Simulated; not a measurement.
# GeH2O (singlet): wave-function methods side by side at distance Ge1–O2 = 1.791 Å, cc-pVDZ

Aim: climb from Hartree-Fock through coupled cluster and multireference methods for GeH2O (singlet) at one geometry and basis, and see what each rung misses.

Program: an electronic-structure code, Gaussian basis. Level of theory: cc-pVDZ, core rule «outside noble gas», up to 15 orbitals frozen. These are calculated values, not measurements.

To be run: UHF; CCSD(T) on RHF; BCCD(T) on RHF; CISD; CCSDT(Q) on RHF; CCSDTQ on RHF; CASSCF and MRCISD+Q, 2 electrons in 2 orbitals; CASSCF and NEVPT2, 2 electrons in 2 orbitals.

12 further runs of the same task are left out: 12 for a known fault of the program. Runs told in other sessions of the task aren't counted.

### 1 The geometry

The geometry derives from a PBE0/def2-TZVP stationary point (not a proven minimum). One bond is set to the value named and the two fragments are kept rigid. No spin-orbit coupling is included. The filled d shell of Ge may be among the frozen orbitals whatever the setting's name suggests.

4 atoms, charge 0, spin multiplicity 1.

Atoms are counted from 1 here; the program's logs count them from 0.

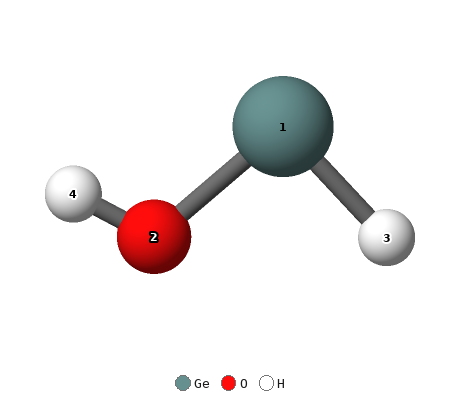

The geometry (germanium teal, oxygen red, hydrogen white); atoms are numbered from 1 in the order of the file.

In the tables R marks a restricted determinant and U an unrestricted one; 'pair' is the active space of 2 electrons in 2 orbitals; energies count from the table's Hartree-Fock row.

### 2 UHF

in.yaml reads:

```yaml
crystal:
  periodic: [false, false, false]
  atoms:
    - {symbol: Ge, position_ang: [0.000000, -0.045054, 0.336205]}
    - {symbol: O, position_ang: [0.000000, 0.151798, -1.443563]}
    - {symbol: H, position_ang: [0.000000, 1.535873, 0.576619]}
    - {symbol: H, position_ang: [0.000000, -0.698502, -1.891995]}
basis:
  gaussian: {orbitals: cc-pVDZ}
magnetization: {spin_polarized: true, initial_magnetization: 0}
hamiltonian: {xc: hf}
output: {orbitals: {seedname: orbitals}}
```

On the command line:

```bash
dft run in.yaml --threads 1 --pin off --events-out ev --progress --plain --max-ram 4096MiB --backend cpu
```

Standard output:

```text
Functional definition: HF
  name "HF"
  cite "Fock, Z. Phys. 61, 126 (1930) doi:10.1007/BF01340294"
  parent pbe
  exchange = exact_x
  correlation = 0
542 factors; integrals over basis functions are off by at most 1.4e-3 eV
mean field evaluation 1: about -58539.0262 eV, gradient 2.4e1 eV
mean field evaluation 2: about -58539.0293 eV, gradient 2.4e1 eV
mean field evaluation 4: about -58541.3086 eV, gradient 1.3e0 eV
mean field evaluation 8: about -58541.3283 eV, gradient 9.9e-4 eV
mean field evaluation 16: about -58540.9294 eV, gradient 2.2e0 eV
mean field evaluation 32: about -58533.4414 eV, gradient 9.1e0 eV
mean field -58541.32826422 eV, -2151.3541329727 hartree, gradient 4.8e-6 eV, S^2 0.000000; 0 other end points of the search recorded, 0 dependent functions left out
reference -58541.32826422 eV, -2151.3541329727 hartree; 21, 21 occupied and 30, 30 virtual orbitals, 542 factors
Total energy: -58541.32826422 eV, -2151.3541329727 hartree
```

Wall time 0.85 s (1 thread of AMD EPYC 7R13, shared host).

From the report: ⟨S²⟩ of the determinant 0.000 (pure singlet: 0.00).

The unrestricted search falls back on the restricted solution.

### 3 CCSD(T) on RHF

Edit in.yaml of step 2 so:

```diff
@@ -9,4 +9,3 @@
   gaussian: {orbitals: cc-pVDZ}
-magnetization: {spin_polarized: true, initial_magnetization: 0}
-hamiltonian: {xc: hf}
-output: {orbitals: {seedname: orbitals}}
+magnetization: {spin_polarized: false}
+correlation: {method: ccsd_t, electrons: outside_noble_gas}
```

Same command.

Standard output:

```text
Functional definition: HF
  name "HF"
  cite "Fock, Z. Phys. 61, 126 (1930) doi:10.1007/BF01340294"
  parent pbe
  exchange = exact_x
  correlation = 0
542 factors; integrals over basis functions are off by at most 1.4e-3 eV
mean field evaluation 1: about -58539.0262 eV, gradient 3.4e1 eV
mean field evaluation 2: about -58539.0293 eV, gradient 3.4e1 eV
mean field evaluation 4: about -58541.3086 eV, gradient 1.9e0 eV
mean field evaluation 8: about -58541.3281 eV, gradient 1.0e-1 eV
mean field evaluation 16: about -58541.3234 eV, gradient 3.8e-1 eV
mean field -58541.32826422 eV, -2151.3541329727 hartree, gradient 2.5e-6 eV, S^2 0.000000; 0 other end points of the search recorded, 0 dependent functions left out
15 core orbitals not correlated: weight in the atoms' cores, before any rotation towards them, 0.995 or more for the frozen orbitals, at most 0.007 for the correlated occupied ones
reference -58541.32826422 eV, -2151.3541329727 hartree; 6, 6 occupied and 30, 30 virtual orbitals, 542 factors
second order -7.45169541 eV of doubles, -0.00000000 eV of singles
cycle   1  -7.66707525 eV  change   -2.2e-1 eV  update   9.4e-2
cycle   2  -7.93151458 eV  change   -2.6e-1 eV  update   3.3e-2
cycle   3  -8.03426214 eV  change   -1.0e-1 eV  update   2.2e-2
cycle   4  -8.02609754 eV  change    8.2e-3 eV  update   6.2e-3
cycle   5  -8.02525664 eV  change    8.4e-4 eV  update   2.7e-3
cycle   6  -8.02587045 eV  change   -6.1e-4 eV  update   9.5e-4
cycle   7  -8.02539903 eV  change    4.7e-4 eV  update   3.5e-4
cycle   8  -8.02541189 eV  change   -1.3e-5 eV  update   1.1e-4
cycle   9  -8.02546199 eV  change   -5.0e-5 eV  update   3.7e-5
cycle  10  -8.02545156 eV  change    1.0e-5 eV  update   1.1e-5
perturbative correction -0.20472480 eV, -0.0075234975 hartree
Total energy: -58549.55844058 eV, -2151.6565863752 hartree
```

Wall time 0.76 s (1 thread of AMD EPYC 7R13, shared host).

From the report: correlation -8.2302 eV; T1 0.021; largest double amplitude 0.07.

### 4 BCCD(T) on RHF

Edit in.yaml of step 3 so:

```diff
@@ -10,2 +10,2 @@
 magnetization: {spin_polarized: false}
-correlation: {method: ccsd_t, electrons: outside_noble_gas}
+correlation: {method: bccd_t, electrons: outside_noble_gas}
```

The command is unchanged.

Standard output:

```text
Functional definition: HF
  name "HF"
  cite "Fock, Z. Phys. 61, 126 (1930) doi:10.1007/BF01340294"
  parent pbe
  exchange = exact_x
  correlation = 0
542 factors; integrals over basis functions are off by at most 1.4e-3 eV
mean field evaluation 1: about -58539.0262 eV, gradient 3.4e1 eV
mean field evaluation 2: about -58539.0293 eV, gradient 3.4e1 eV
mean field evaluation 4: about -58541.3086 eV, gradient 1.9e0 eV
mean field evaluation 8: about -58541.3281 eV, gradient 1.0e-1 eV
mean field evaluation 16: about -58541.3234 eV, gradient 3.8e-1 eV
mean field -58541.32826422 eV, -2151.3541329727 hartree, gradient 2.5e-6 eV, S^2 0.000000; 0 other end points of the search recorded, 0 dependent functions left out
15 core orbitals not correlated: weight in the atoms' cores, before any rotation towards them, 0.995 or more for the frozen orbitals, at most 0.007 for the correlated occupied ones
reference -58541.32826422 eV, -2151.3541329727 hartree; 6, 6 occupied and 30, 30 virtual orbitals, 542 factors
second order -7.45169541 eV of doubles, -0.00000000 eV of singles
cycle   1  -7.67061349 eV  change   -2.2e-1 eV  update   9.4e-2
cycle   2  -7.91753148 eV  change   -2.5e-1 eV  update   3.5e-2
cycle   3  -8.01793378 eV  change   -1.0e-1 eV  update   2.4e-2
cycle   4  -8.00615272 eV  change    1.2e-2 eV  update   6.8e-3
cycle   5  -8.00045209 eV  change    5.7e-3 eV  update   3.0e-3
cycle   6  -8.00029932 eV  change    1.5e-4 eV  update   1.1e-3
cycle   7  -7.99962029 eV  change    6.8e-4 eV  update   4.0e-4
cycle   8  -7.99938122 eV  change    2.4e-4 eV  update   1.4e-4
cycle   9  -7.99946971 eV  change   -8.8e-5 eV  update   4.3e-5
cycle  10  -7.99946540 eV  change    4.3e-6 eV  update   1.4e-5
perturbative correction -0.23391195 eV, -0.0085961056 hartree
Total energy: -58549.56164157 eV, -2151.6567040095 hartree
```

It took 1.1 s on 1 thread of AMD EPYC 7R13, shared host.

From the report: correlation -8.2334 eV; largest double amplitude 0.07.

### 5 CISD

Edit in.yaml of step 4 so:

```diff
@@ -9,3 +9,2 @@
   gaussian: {orbitals: cc-pVDZ}
-magnetization: {spin_polarized: false}
-correlation: {method: bccd_t, electrons: outside_noble_gas}
+correlation: {active_space: {ras: {orbitals: [6, 0, 30], electrons: 12, max_holes: 2, max_particles: 2}, fixed_orbitals: true}}
```

The command is unchanged.

Standard output:

```text
Functional definition: HF
  name "HF"
  cite "Fock, Z. Phys. 61, 126 (1930) doi:10.1007/BF01340294"
  parent pbe
  exchange = exact_x
  correlation = 0
542 factors; integrals over basis functions are off by at most 1.4e-3 eV
mean field evaluation 1: about -58539.0262 eV, gradient 3.4e1 eV
mean field evaluation 2: about -58539.0293 eV, gradient 3.4e1 eV
mean field evaluation 4: about -58541.3086 eV, gradient 1.9e0 eV
mean field evaluation 8: about -58541.3281 eV, gradient 1.0e-1 eV
mean field -58541.32826422 eV, -2151.3541329727 hartree, gradient 2.5e-6 eV, S^2 0.000000; 0 other end points of the search recorded, 0 dependent functions left out
reference -58541.32826422 eV, -2151.3541329727 hartree; 21, 21 occupied and 30, 30 virtual orbitals, 542 factors
state -58548.68632887 eV, -2151.6245368610 hartree
Total energy: -58548.68632887 eV, -2151.6245368610 hartree
```

Run time: 0.91 s. Hardware: 1 thread of AMD EPYC 7R13, shared host.

From the report: 24,391 determinants.

### 6 CCSDT(Q) on RHF

Edit in.yaml of step 5 so:

```diff
@@ -9,2 +9,3 @@
   gaussian: {orbitals: cc-pVDZ}
-correlation: {active_space: {ras: {orbitals: [6, 0, 30], electrons: 12, max_holes: 2, max_particles: 2}, fixed_orbitals: true}}
+magnetization: {spin_polarized: false}
+correlation: {method: ccsdt_q, electrons: outside_noble_gas}
```

The command is unchanged.

Standard output:

```text
Functional definition: HF
  name "HF"
  cite "Fock, Z. Phys. 61, 126 (1930) doi:10.1007/BF01340294"
  parent pbe
  exchange = exact_x
  correlation = 0
978 factors; integrals over basis functions are off by at most 1.6e-7 eV
mean field evaluation 1: about -58539.0000 eV, gradient 3.4e1 eV
mean field evaluation 2: about -58539.0257 eV, gradient 3.4e1 eV
mean field evaluation 4: about -58541.3066 eV, gradient 1.9e0 eV
mean field evaluation 8: about -58541.3284 eV, gradient 1.0e-1 eV
mean field evaluation 16: about -58541.2908 eV, gradient 3.8e-1 eV
mean field -58541.32849819 eV, -2151.3541415707 hartree, gradient 1.5e-6 eV, S^2 0.000000; 0 other end points of the search recorded, 0 dependent functions left out
15 core orbitals not correlated: weight in the atoms' cores, before any rotation towards them, 0.995 or more for the frozen orbitals, at most 0.007 for the correlated occupied ones
reference -58541.32849819 eV, -2151.3541415707 hartree; 6, 6 occupied and 30, 30 virtual orbitals, 978 factors
second order -7.45172823 eV of doubles, -0.00000000 eV of singles
cycle   1  -7.66708029 eV  change   -2.2e-1 eV  update   1.0e-1
cycle   2  -8.01228332 eV  change   -3.5e-1 eV  update   5.6e-2
cycle   3  -8.26501510 eV  change   -2.5e-1 eV  update   3.1e-2
cycle   4  -8.25496051 eV  change    1.0e-2 eV  update   1.1e-2
cycle   5  -8.24241904 eV  change    1.3e-2 eV  update   6.5e-3
cycle   6  -8.24721398 eV  change   -4.8e-3 eV  update   2.8e-3
cycle   7  -8.24809029 eV  change   -8.8e-4 eV  update   9.8e-4
cycle   8  -8.24766261 eV  change    4.3e-4 eV  update   5.1e-4
cycle   9  -8.24754041 eV  change    1.2e-4 eV  update   1.9e-4
cycle  10  -8.24777507 eV  change   -2.3e-4 eV  update   8.7e-5
cycle  11  -8.24765322 eV  change    1.2e-4 eV  update   3.8e-5
cycle  12  -8.24766627 eV  change   -1.3e-5 eV  update   1.5e-5
cycle  13  -8.24766840 eV  change   -2.1e-6 eV  update   6.4e-6
cycle  14  -8.24766847 eV  change   -7.4e-8 eV  update   2.3e-6
cycle  15  -8.24766999 eV  change   -1.5e-6 eV  update   1.2e-6
cycle  16  -8.24767072 eV  change   -7.3e-7 eV  update   6.1e-7
perturbative correction -0.02615625 eV, -0.0009612244 hartree
Total energy: -58549.60232516 eV, -2151.6581991037 hartree
```

Run time: 5.5 s. Hardware: 1 thread of AMD EPYC 7R13, shared host.

From the report: correlation -8.2738 eV; T1 0.022; largest double amplitude 0.08.

(Part 1 of 2 ends here.)
